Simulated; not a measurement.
Run report: HfZrS4, single-point calculation

- system: HfZrS4 (12 atoms in the cell)
- method: DFT PBE, scalar-relativistic, plane waves, PAW, no spin polarisation

The structure derives from a Materials Project entry. It belongs to a series of runs on one base structure; here: band edges sought over the zone.

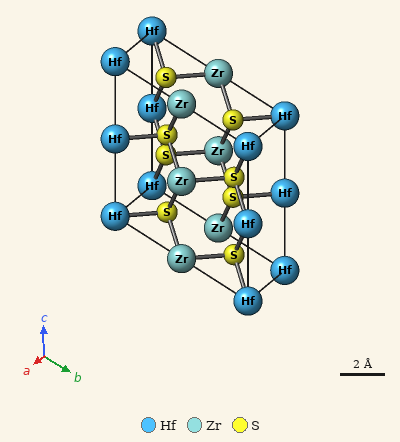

The structure as given in the input (ball-and-stick view of the cell of the calculation, seen slightly off an axis). An atom can appear more than once, as a periodic image.

## Key numbers

```tsv
quantity	value
outcome	converged
space group (tolerance 0.01 Å)	P2/m (10)
electrons treated	124
free energy	−47045.7266 eV
Fermi energy	6.420 eV
gap on the k-point mesh	1.14 eV
gap on the band path	1.14 eV
pressure	−0.01 GPa
largest force (length of the vector)	0.003 eV/Å
hardware	2 threads of Arm Neoverse V2, 24 GiB of memory available, shared host
wall time	2.2 min (CPU time 4.4 min)
peak memory	1.1 GiB
```

## Remarks

Spin–orbit coupling is left out, which matters for Hf.

## Input file
```yaml
crystal:
  lattice:
    - [0.0002502667, -0.0001444916, 6.771633899]
    - [-3.6695050397, 6.3543917395, -0.000271474]
    - [-3.6683121522, -6.3537030255, 0.0]
  atoms:
    - { symbol: Hf, position: [0.0, 0.0, 0.5] }
    - { symbol: Zr, position: [0.0, 0.5, 0.5] }
    - { symbol: Hf, position: [0.0, 0.0, 0.0] }
    - { symbol: Zr, position: [0.0, 0.5, 0.0] }
    - { symbol: S, position: [0.7865286428, 0.8355354901, 0.167767745] }
    - { symbol: S, position: [0.7859953516, 0.3310470816, 0.1655235408] }
    - { symbol: S, position: [0.7865286428, 0.8355354901, 0.667767745] }
    - { symbol: S, position: [0.7859953516, 0.3310470816, 0.6655235408] }
    - { symbol: S, position: [0.2134713572, 0.1644645099, 0.332232255] }
    - { symbol: S, position: [0.2140046484, 0.6689529184, 0.3344764592] }
    - { symbol: S, position: [0.2134713572, 0.1644645099, 0.832232255] }
    - { symbol: S, position: [0.2140046484, 0.6689529184, 0.8344764592] }
basis:
  ecutwfc: 420
kpoints:
  mp_grid: { grid: [4, 6, 6] }
  band_path: { path: [VBM, CBM], npoints: 2 }
hamiltonian:
  xc: pbe
scf:
  occupations: { method: gaussian, width: 0.02 }
output:
  forces: true
  stress: true
  eigenvalues: true
checkpoint:
  read: start.run
  write: ck
  compress: false
  write_wavefunctions: false
  write_every: 100000
```

Run as:
```bash
dft run input.yaml --threads 2 --pin off --max-ram 5120MiB --backend cpu --events-out ev --progress --plain --runs-dir out
```

## Output
```
Engine: dft, aarch64-unknown-linux-gnu
Pseudopotentials: kind: paw
Pseudopotential: Hf, paw, valence charge 26, recommended cutoff 420 eV (normal), Hf.paw
Pseudopotential: Zr, paw, valence charge 12, recommended cutoff 420 eV (normal), Zr.paw
Pseudopotential: S, paw, valence charge 6, recommended cutoff 420 eV (normal), S.paw
Functional definition: PBE
  parameter kappa = 0.804
  parameter beta = 0.06672455060314922
  exchange = pbe_x(kappa = kappa, mu = beta*pi^2/3)
  correlation = pbe_c(beta = beta)
Crystal: 12 atoms, lattice volume = 315.726 Å³
Basis set: ecut = 420 eV, 6155 PW (Γ), exchange–correlation on 96×100×100 points (8 copies of the dense FFT grid, shifted against one another)
Bands: 75, of which v1, the nominal top of the filled ones, is band 62 counted from 1 (61 counted from 0)
Symmetry: 8 space group operations
Space group: P2/m (ITA 10), of the structure as read, at distance tolerance 6.8e-5 Å
k-points: 47 of 144
Non-local potential: Hf, projectors of the file, l = 0: 3, l = 1: 2, l = 2: 2, l = 3: 3
Non-local potential: Zr, projectors of the file, l = 0: 3, l = 1: 2, l = 2: 2, l = 3: 2
Non-local potential: S, projectors of the file, l = 0: 2, l = 1: 2, l = 2: 2
PAW form: soft (Blöchl's): semilocal exchange-correlation on the pseudo side does not see the compensation charge
PAW one-centre angular grid: Hf, 590 points (default); XC on 64 Gauss nodes
PAW one-centre angular grid: Zr, 590 points (default); XC on 64 Gauss nodes
PAW one-centre angular grid: S, 110 points (default); XC on 64 Gauss nodes
Initial density: read from a saved state, or passed on in memory by an earlier SCF of this step, an earlier step, the calling program or the single point that the run made first
Initial wavefunctions: pseudopotential atomic-orbital guess
Functional: x = pbe(κ = 0.804, μ = 0.2195149727645171), c = pbe(β = 0.06672455060314922)
iter 1 solved again at ethr=8.21e-8 eV; its pass at ethr=3.10e-3 eV (dr2=1.02e-4 eV) is discarded
SCF iter   1: F=—  HF=-47045.726536 eV  |F-HF|=—  |Δ(HF+E_count)|=         —  Δρ=6.69e-7  dr2=5.59e-10  ethr=8.21e-8  ⟨swp⟩=4.1  Hψ=25628  notcnv=0
eigensolver tolerance schedule: the retry pair's looser diagonalisation over-reported the residual by 182051.74 of it (diagonalisation noise at an unbounded share of the residual, at the tolerance the schedule requests for it); recorded, not acted on — ethr = c·dr2/N_el stays at c = 1.0e-1
preconditioner: auto → Resta (q_TF=auto, 2.335 Å⁻¹)  ε∞=5.2  [insulator: Δε(μ)=1.140 eV  Ē_g=9.782 eV  σ=0.020 eV  W_gap=1.00  n_scr=70 (ndim 8)  ℏωp=20.0 eV  f_vac=0.183  D(μ)=0.00/eV (n_scr^D=0)  ε∞_Penn≈5.2]
SCF iter   2: F=—  HF=-47045.726568 eV  |F-HF|=—  |Δ(HF+E_count)|=   3.23e-5  Δρ=5.29e-7  dr2=1.18e-9  ethr=1.00e-12  ⟨swp⟩=8.2  Hψ=14624  notcnv=0
SCF iter   3: F=-47045.726568 eV  HF=-47045.726568 eV  |F-HF|=3.29e-9  |Δ(HF+E_count)|=   2.33e-9  Δρ=3.53e-7  dr2=3.93e-10  ethr=1.00e-12  ⟨swp⟩=1.7  Hψ=8813  notcnv=0
SCF 1 converged in 3 iterations: F = -47045.726568 eV  dr2 = 3.93e-10
  greatest PAW one-centre occupation: 0.999 electrons in one spin orbital (limit 2), on the Hf atom at site 2 (counted from 0), in its partial waves of l = 0
NSCF: frozen V_eff on 68 k-points
NSCF: frozen V_eff on 68 k-points
NSCF: frozen V_eff on 68 k-points
NSCF: frozen V_eff on 68 k-points
NSCF: frozen V_eff on 48 k-points
NSCF: frozen V_eff on 12 k-points
NSCF: frozen V_eff on 12 k-points
NSCF: frozen V_eff on 12 k-points
NSCF: frozen V_eff on 6 k-points
NSCF: frozen V_eff on 3 k-points
SCF converged after 3 iterations
Free energy (F): -47045.726568 eV
Harris-Foulkes:  -47045.726568 eV  (|F-HF|=3.29e-9)
Internal energy: -47045.726568 eV  (E = F + TS)
E sigma→0 (E₀):  -47045.726568 eV
Fermi energy:    6.419594 eV
--- Per-component energies (eV) ---
  E_band       = -1031.671341
  E_kinetic    = 2357.288457
  E_local      = -22812.798127  (includes V_loc(G=0)·N_el)
  E_nonlocal   = -2105.076076
  E_hartree    = 10244.350477
  E_xc         = -1700.043396
  E_vxc        = -1612.844988  (∫ρ·V_xc dr)
  E_paw        = -24561.878145  (= ΣΔE_a)
  E_vpaw       = 2653.061442  (= ΣTr[D̂ρ^β])
  E_aug_tail   = 0.000058  (compensation charges beyond the density's cutoff)
  E_ewald      = -8467.569816
  E_smearing   = -0.000000  (= −TS)
  E_closure    = -0.000000  (closes the sum)
  Σ components = -47045.726568   (vs F -47045.726568, Δ=0.00e0)
--- Forces (eV/Å), atoms counted from 1 ---
  atom   1  Hf     0.00000000    -0.00000000    -0.00000000
  atom   2  Zr     0.00000000     0.00000000     0.00000000
  atom   3  Hf     0.00000000    -0.00000000    -0.00000000
  atom   4  Zr     0.00000000     0.00000000    -0.00000000
  atom   5  S     -0.00001315     0.00000759    -0.00235699
  atom   6  S     -0.00017775     0.00010263     0.00299860
  atom   7  S     -0.00001315     0.00000759    -0.00235699
  atom   8  S     -0.00017775     0.00010263     0.00299860
  atom   9  S      0.00001315    -0.00000759     0.00235699
  atom  10  S      0.00017775    -0.00010263    -0.00299860
  atom  11  S      0.00001315    -0.00000759     0.00235699
  atom  12  S      0.00017775    -0.00010263    -0.00299860
  max |Σ_I F_I| component: 2.08e-17 eV/Å
--- Stress (GPa, compression-positive) ---
       -0.016437       0.002812       0.000663
        0.002812      -0.013190      -0.000383
        0.000663      -0.000383       0.013442
  P = ⅓ Tr σ = -0.0054 GPa (-0.054 kbar)
--- Band table (eV; the first three rows and the last of 47) ---
  k-point 0: bands = ["-56.0564", "-56.0537", "-43.0801", "-43.0707", "-24.7665", "-24.7210", "-24.7105", "-24.7014", "-24.6981", "-24.6459", "-21.1993", "-21.1208", "-21.1125", "-21.1018", "-21.0826", "-21.0218", "-6.7443", "-6.1052", "-6.0786", "-6.0450", "-6.0394", "-6.0170", "-6.0123", "-6.0052", "-6.0021", "-6.0008", "-6.0007", "-5.9972", "-5.9963", "-5.9905", "-5.9881", "-5.7743", "-5.7452", "-5.7234", "-5.3320", "-5.2101", "-5.2078", "-5.2036", "1.2595", "1.4056", "1.6111", "1.8787", "3.0718", "3.0930", "3.1114", "3.2375", "3.2380", "3.4753", "3.4819", "3.4860", "3.5933", "3.6250", "3.6659", "4.4883", "4.4962", "4.4979", "4.8041", "4.8282", "4.8678", "5.4296", "5.8493", "5.8493", "7.0807", "7.1041", "7.1712", "7.6936", "7.7499", "8.3983", "9.2972", "9.5630", "9.5882", "9.7804", "9.7965", "9.9310", "11.1821"]
  k-point 1: bands = ["-56.0563", "-56.0539", "-43.0795", "-43.0713", "-24.7585", "-24.7194", "-24.7097", "-24.7020", "-24.6993", "-24.6540", "-21.1878", "-21.1192", "-21.1113", "-21.1031", "-21.0850", "-21.0341", "-6.6732", "-6.1009", "-6.0830", "-6.0477", "-6.0440", "-6.0167", "-6.0128", "-6.0062", "-6.0045", "-6.0021", "-6.0008", "-6.0003", "-6.0000", "-5.9974", "-5.9920", "-5.7689", "-5.7050", "-5.6885", "-5.3456", "-5.2863", "-5.2445", "-5.2387", "1.4233", "1.5286", "1.7704", "1.9726", "2.9450", "2.9463", "2.9691", "3.1148", "3.2799", "3.4967", "3.5477", "3.5533", "3.5780", "3.6627", "3.6765", "4.4896", "4.4925", "4.5614", "4.5714", "4.6430", "4.8307", "5.3640", "5.5422", "5.6513", "7.1631", "7.3703", "7.3996", "7.7580", "7.9720", "8.5231", "9.2029", "9.4790", "9.5612", "9.7221", "9.7315", "9.8535", "10.8703"]
  k-point 2: bands = ["-56.0558", "-56.0544", "-43.0778", "-43.0731", "-24.7365", "-24.7152", "-24.7077", "-24.7046", "-24.7022", "-24.6762", "-21.1561", "-21.1154", "-21.1071", "-21.1065", "-21.0915", "-21.0673", "-6.4790", "-6.1098", "-6.0874", "-6.0537", "-6.0533", "-6.0387", "-6.0158", "-6.0134", "-6.0025", "-6.0018", "-6.0012", "-5.9995", "-5.9992", "-5.9974", "-5.9941", "-5.8274", "-5.6036", "-5.5932", "-5.4093", "-5.3837", "-5.3402", "-5.3314", "1.8172", "1.8491", "2.1865", "2.2311", "2.7492", "2.7509", "2.8755", "2.8784", "3.3031", "3.3842", "3.5000", "3.5069", "3.5398", "3.7179", "3.7223", "3.9834", "3.9916", "4.4166", "4.6742", "4.6774", "4.8436", "5.0589", "5.2809", "5.6560", "7.2843", "7.6544", "7.8913", "7.9062", "8.4128", "8.8456", "8.9514", "9.2441", "9.3978", "9.6115", "9.6343", "9.6429", "10.5982"]
  k-point 46: bands = ["-56.0564", "-56.0537", "-43.0801", "-43.0707", "-24.7656", "-24.7199", "-24.7094", "-24.7004", "-24.6980", "-24.6458", "-21.2016", "-21.1253", "-21.1133", "-21.1036", "-21.0828", "-21.0220", "-6.2136", "-6.2002", "-6.1227", "-6.1031", "-6.0643", "-6.0171", "-6.0123", "-6.0052", "-6.0023", "-6.0013", "-6.0009", "-5.9973", "-5.9964", "-5.9906", "-5.9881", "-5.8441", "-5.5209", "-5.5126", "-5.5050", "-5.4713", "-5.4179", "-5.4034", "1.9776", "2.2835", "2.3723", "2.4390", "2.5069", "2.5865", "2.7226", "2.8701", "3.3008", "3.4486", "3.4638", "3.5137", "3.6431", "3.6923", "3.7351", "3.8663", "3.9134", "3.9721", "4.6809", "4.7834", "4.9655", "5.0009", "5.2646", "5.2955", "7.2936", "7.5770", "8.0844", "8.4756", "8.5284", "8.6592", "8.8781", "9.1570", "9.1959", "9.3337", "9.6630", "9.9042", "10.3063"]
```

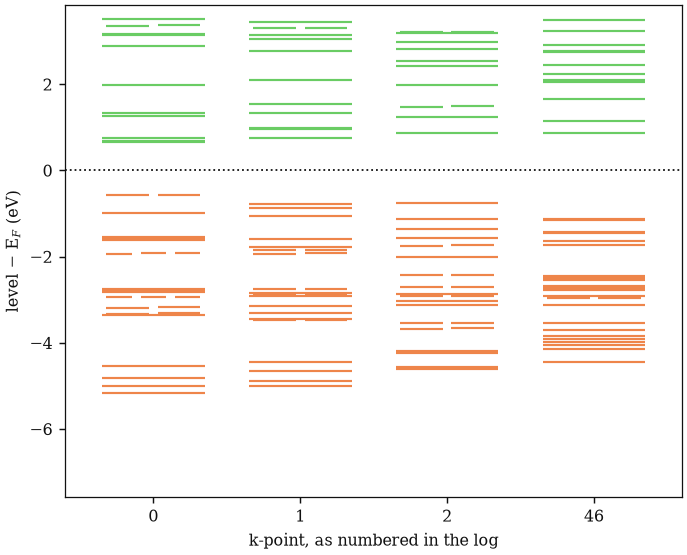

Kohn–Sham levels near the Fermi level (dotted) at the few k-points that the log prints; levels within 0.02 eV of each other stand side by side. Among these points the highest filled and lowest empty levels are 1.23 eV apart; the gap on the full mesh, 1.14 eV, has an edge at a point that isn't printed.
